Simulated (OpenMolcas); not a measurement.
Ni²⁺: multiconfigurational calculation

System: Ni²⁺, among 3 point charges of −3 e at 1.94 Å, trigonal planar (D3h), whose field is part of the energies.
Method: state-averaged SS-CASPT2, IPEA shift 0.25, imaginary shift 0.1 hartree, closed shells 3s 3p correlated, active space 8 electrons in the shell 3d, basis ANO-RCC-VDZP, DKH2 scalar Hamiltonian, spin-orbit coupling by RASSI with atomic mean-field integrals (OpenMolcas).

The input:
```
&GATEWAY
Coord
1

Ni 0.0 0.0 0.0
Basis=ANO-RCC-VDZP
Group=NoSym
NoMove
AngMom=0.0 0.0 0.0
AMFI
XField
3 Angstrom 0
1.940000 0.000000 0.000000 -3.000000
-0.970000 1.680089 0.000000 -3.000000
-0.970000 -1.680089 0.000000 -3.000000
&SEWARD
&RASSCF
FileOrb=start.orb
Symmetry=1
Spin=3
nActEl=8 0 0
Inactive=9
Ras2=5
CIRoot=10 10 1
SDav=10
CIMx=300
Iter=120 100
PrWF=0.3
OrbListing=Nothing
MaxOrb=0
>>> COPY $Project.JobIph JOB001
&RASSCF
FileOrb=start.orb
Symmetry=1
Spin=1
nActEl=8 0 0
Inactive=9
Ras2=5
CIRoot=15 15 1
SDav=15
CIMx=300
Iter=120 100
PrWF=0.3
OrbListing=Nothing
MaxOrb=0
>>> COPY $Project.JobIph JOB002
&RASSI
NrOfJobIphs=2 10 15
1 2 3 4 5 6 7 8 9 10
1 2 3 4 5 6 7 8 9 10 11 12 13 14 15
IphNames
JOB001
JOB002
EJob
SpinOrbit
DIPRint=1.0
SOCoupling=1000.0
Subsets=2
Property=9
'ANGMOM' 1 'ANGMOM' 2 'ANGMOM' 3 'MLTPL  1' 1 'MLTPL  1' 2 'MLTPL  1' 3
'AMFI' 1 'AMFI' 2 'AMFI' 3
SOProperty=3
'ANGMOM' 1 'ANGMOM' 2 'ANGMOM' 3
>>> COPY JOB001 $Project.JobIph
&CASPT2
Multistate=10 1 2 3 4 5 6 7 8 9 10
NoMult
Frozen=5
IPEA=0.25
Imaginary=0.1
MaxIter=60
WThr=0.0 0.3 0.05
PrWF=0.5
NoMix
>>> COPY JOB002 $Project.JobIph
&CASPT2
Multistate=15 1 2 3 4 5 6 7 8 9 10 11 12 13 14 15
NoMult
Frozen=5
IPEA=0.25
Imaginary=0.1
MaxIter=60
WThr=0.0 0.3 0.05
PrWF=0.5
NoMix
```

The file start.orb holds starting orbitals from an earlier step. A driver script formed the levels outside the program, from RASSI's spin-orbit matrix and the CASPT2 energies (for multi-state variants, the effective Hamiltonian), averaged over the components of each term or state. The log and the time are those of the CASPT2 step.

Run as:
```bash
OMP_NUM_THREADS=1 MOLCAS_MEM=1689 MOLCAS_PROJECT=a pymolcas a.inp > a.log  # once for each step of the input, in one work folder
```

The program's output (extracts):
```
--- CASPT2 ---
Orbital specifications:
      -----------------------

      Symmetry species                           1
                                                 a
      Frozen orbitals                            5
      Inactive orbitals                          4
      Active orbitals                            5
      Secondary orbitals                        20
      Deleted orbitals                           0
      Number of basis functions                 34
Type of calculation                        SS-CASPT2
      Fock operator                              state-specific
      IPEA shift                                 0.25
      Real shift                                 0.00
      Imaginary shift                            0.10
      The input orbitals will be transformed to quasi-canonical
Reference energy:       -1523.1652445135
      E2 (Non-variational):      -0.4893995799
      Shift correction:          -0.0001840880
      E2 (Variational):          -0.4895836679
      Total energy:           -1523.6548281814
      Residual norm:              0.0000001066
      Reference weight:           0.92542
      Contributions to the CASPT2 correlation energy
      Active & Virtual Only:         -0.2505892508
      One Inactive Excited:          -0.1816029344
      Two Inactive Excited:          -0.0572073946
Reference energy:       -1523.1646019867
      E2 (Non-variational):      -0.4844826849
      Shift correction:          -0.0001760625
      E2 (Variational):          -0.4846587474
      Total energy:           -1523.6492607341
      Residual norm:              0.0000001127
      Reference weight:           0.92636
      Contributions to the CASPT2 correlation energy
      Active & Virtual Only:         -0.2468221655
      One Inactive Excited:          -0.1825930855
      Two Inactive Excited:          -0.0550674339
::    CASPT2 Root  1     Total energy:  -1523.65482818
::    CASPT2 Root  2     Total energy:  -1523.64926073
::    CASPT2 Root  3     Total energy:  -1523.64920014
::    CASPT2 Root  4     Total energy:  -1523.62974525
::    CASPT2 Root  5     Total energy:  -1523.62974541
::    CASPT2 Root  6     Total energy:  -1523.61009870
::    CASPT2 Root  7     Total energy:  -1523.60981650
::    CASPT2 Root  8     Total energy:  -1523.56052037
::    CASPT2 Root  9     Total energy:  -1523.49859476
::    CASPT2 Root 10     Total energy:  -1523.49859405
--- CASPT2 ---
Orbital specifications:
      -----------------------

      Symmetry species                           1
                                                 a
      Frozen orbitals                            5
      Inactive orbitals                          4
      Active orbitals                            5
      Secondary orbitals                        20
      Deleted orbitals                           0
      Number of basis functions                 34
Type of calculation                        SS-CASPT2
      Fock operator                              state-specific
      IPEA shift                                 0.25
      Real shift                                 0.00
      Imaginary shift                            0.10
      The input orbitals will be transformed to quasi-canonical
Reference energy:       -1523.1071143961
      E2 (Non-variational):      -0.4987042266
      Shift correction:          -0.0001962974
      E2 (Variational):          -0.4989005240
      Total energy:           -1523.6060149201
      Residual norm:              0.0000009390
      Reference weight:           0.92390
      Contributions to the CASPT2 correlation energy
      Active & Virtual Only:         -0.2535398824
      One Inactive Excited:          -0.1820972701
      Two Inactive Excited:          -0.0630670742
Reference energy:       -1523.1033417616
      E2 (Non-variational):      -0.4923019424
      Shift correction:          -0.0001828182
      E2 (Variational):          -0.4924847606
      Total energy:           -1523.5958265223
      Residual norm:              0.0000009357
      Reference weight:           0.92558
      Contributions to the CASPT2 correlation energy
      Active & Virtual Only:         -0.2502215729
      One Inactive Excited:          -0.1875863315
      Two Inactive Excited:          -0.0544940381
::    CASPT2 Root  1     Total energy:  -1523.60601492
::    CASPT2 Root  2     Total energy:  -1523.59582652
::    CASPT2 Root  3     Total energy:  -1523.59574956
::    CASPT2 Root  4     Total energy:  -1523.58506020
::    CASPT2 Root  5     Total energy:  -1523.58506145
::    CASPT2 Root  6     Total energy:  -1523.54528237
::    CASPT2 Root  7     Total energy:  -1523.54541047
::    CASPT2 Root  8     Total energy:  -1523.54391436
::    CASPT2 Root  9     Total energy:  -1523.54379404
::    CASPT2 Root 10     Total energy:  -1523.49404206
::    CASPT2 Root 11     Total energy:  -1523.49375761
::    CASPT2 Root 12     Total energy:  -1523.45903061
::    CASPT2 Root 13     Total energy:  -1523.45902836
::    CASPT2 Root 14     Total energy:  -1523.45208335
::    CASPT2 Root 15     Total energy:  -1523.36861625
```

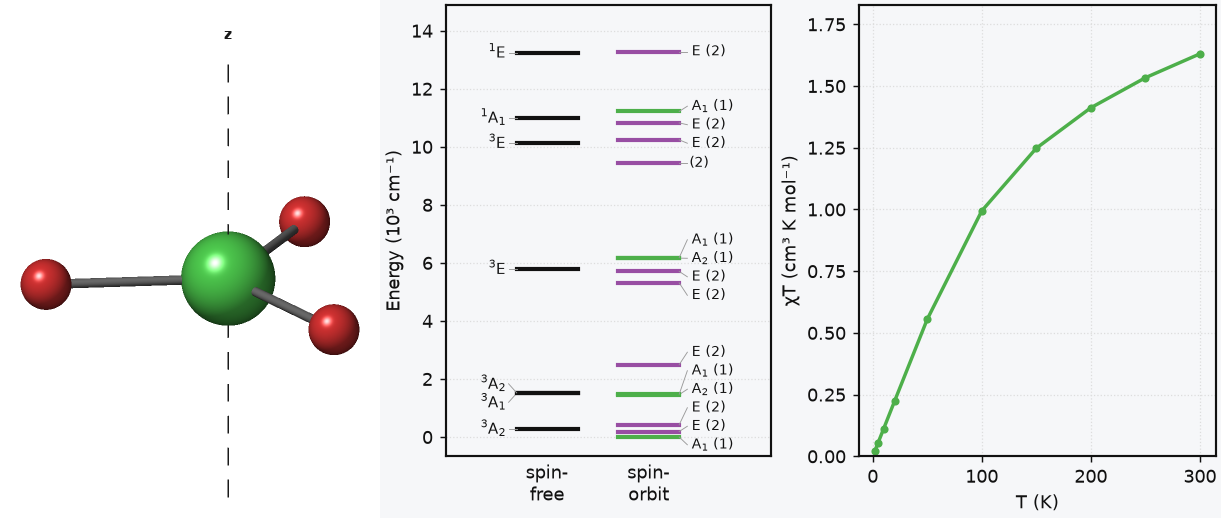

Figure 1. Ni²⁺ (3d⁸) among 3 point charges of −3 e at 1.94 Å, arranged as: trigonal planar (D3h), with its levels and susceptibility. Labels give the representation in O, Td, D4 or D3 as the site allows (double group for half-integer spin) where it could be assigned and, in brackets, the degeneracy; spin-free states, where drawn, share the zero of the spin-orbit levels. Powder susceptibility by Van Vleck's formula. The ground level is A₁, non-degenerate, 99 % from states of spin multiplicity 3. The next level lies at 191 cm⁻¹ (E). The lowest spin-free state is ³A₂; of the same spin there follow at 1,220 cm⁻¹ (³A₁), 1,240 cm⁻¹ (³A₂) and 5,510 cm⁻¹ (³E) above it. χT is 0.0223 cm³ K mol⁻¹ at 2 K and 1.63 at 300 K, an effective moment of 3.61 μB.

Summary:

| quantity | value |
| --- | --- |
| outcome | converged |
| energy of the lowest spin-free term | −1523.65483 hartree |
| energy of the lowest spin-orbit level | −1523.65614 hartree |
| CASPT2 correlation energy | −0.4896 hartree |
| largest spread among components of a term | 62.4 cm⁻¹ |
| lowest reference weight | 0.920 |
| hardware | 1 CPU thread, shared host |
| wall time | 2.4 s |

Notes:

The components of ¹E, which symmetry makes degenerate, are split by 62 cm⁻¹ in CASPT2, and those of 1 more by over 50 cm⁻¹. This is an artefact; the levels of such states rest on averages and are uncertain by about as much. To bear in mind: point charges lack covalency, field too small at true ligand charges.
